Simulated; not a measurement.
# Single-point calculation of CH3FSi2

- system: CH3FSi2
- method: RKS r2SCAN-D4/def2-TZVPP

The geometry comes from this level: PBE0-D4/def2-TZVP.

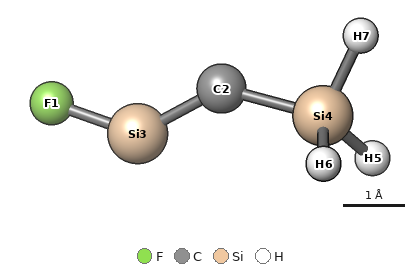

Fig. 1: The input geometry (ball-and-stick view, seen at a tilt; atoms are numbered from 1 in the order of the input). Bond lengths as drawn: C–Si 1.66 to 1.83 Å, F–Si 1.59 Å and H–Si 1.49 Å.

Input:
```yaml
crystal:
  periodic: [false, false, false]
  atoms:
    - {symbol: F, position_ang: [2.028835, 1.798134, 2.839285]}
    - {symbol: C, position_ang: [0.258024, 0.301883, 0.939771]}
    - {symbol: Si, position_ang: [1.010936, 1.607032, 1.637962]}
    - {symbol: Si, position_ang: [-0.914258, -0.052571, -0.421736]}
    - {symbol: H, position_ang: [-0.401317, 0.312137, -1.768648]}
    - {symbol: H, position_ang: [-2.255351, 0.562047, -0.237360]}
    - {symbol: H, position_ang: [-1.063045, -1.535310, -0.359838]}
basis:
  gaussian: {orbitals: def2-TZVPP}
hamiltonian: {xc: r2scan, dispersion: d4}
```

Hardware: 2 threads of AMD EPYC, 15 GiB of memory available, shared host.

Launch command:
```bash
dft run in.yaml --threads 2 --pin off --events-out ev --progress --plain --max-ram 4352MiB
```

What the program printed:
```
Functional definition: r2SCAN
  name "r2SCAN"
  cite "Furness, Kaplan, Ning, Perdew & Sun, J. Phys. Chem. Lett. 11, 8208 (2020) doi:10.1021/acs.jpclett.0c02405"
  cite "Furness, Kaplan, Ning, Perdew & Sun, J. Phys. Chem. Lett. 11, 9248 (2020) doi:10.1021/acs.jpclett.0c03077"
  parent r2scan
  parameter k0 = 0.174
  parameter k1 = 0.065
  parameter a1 = 4.9479
  exchange = r2scan_x(k0 = k0, k1 = k1, a1 = a1)
  correlation = r2scan_c
1089 factors; their error is unknown
mean field evaluation 1: about -19535.4847 eV, gradient 8.2e1 eV
mean field evaluation 2: about -19430.5600 eV, gradient 1.7e2 eV
mean field evaluation 4: about -19548.4918 eV, gradient 4.7e1 eV
mean field evaluation 8: about -19554.2986 eV, gradient 2.9e-1 eV
mean field evaluation 16: about -19554.2646 eV, gradient 4.3e-4 eV
mean field -19554.26458093 eV, -718.6059689928 hartree, gradient 1.4e-5 eV, S^2 0.000000; 0 other end points of the search recorded, 0 dependent functions left out
reference -19554.26459380 eV, -718.6059694657 hartree; 23, 23 occupied and 165, 165 virtual orbitals, 1089 factors
Total energy: -19554.29979398 eV, -718.6072630484 hartree
```

Results in brief:

| quantity | value |
| --- | --- |
| outcome | converged |
| total energy | −19554.2998 eV |
| mean-field energy | −19554.2646 eV |
| dispersion energy | −0.0352 eV |
| SCF solution under orbital rotations | stable |
| wall time | 1.4 s (CPU time 2.6 s) |
| peak memory | 0.23 GiB |
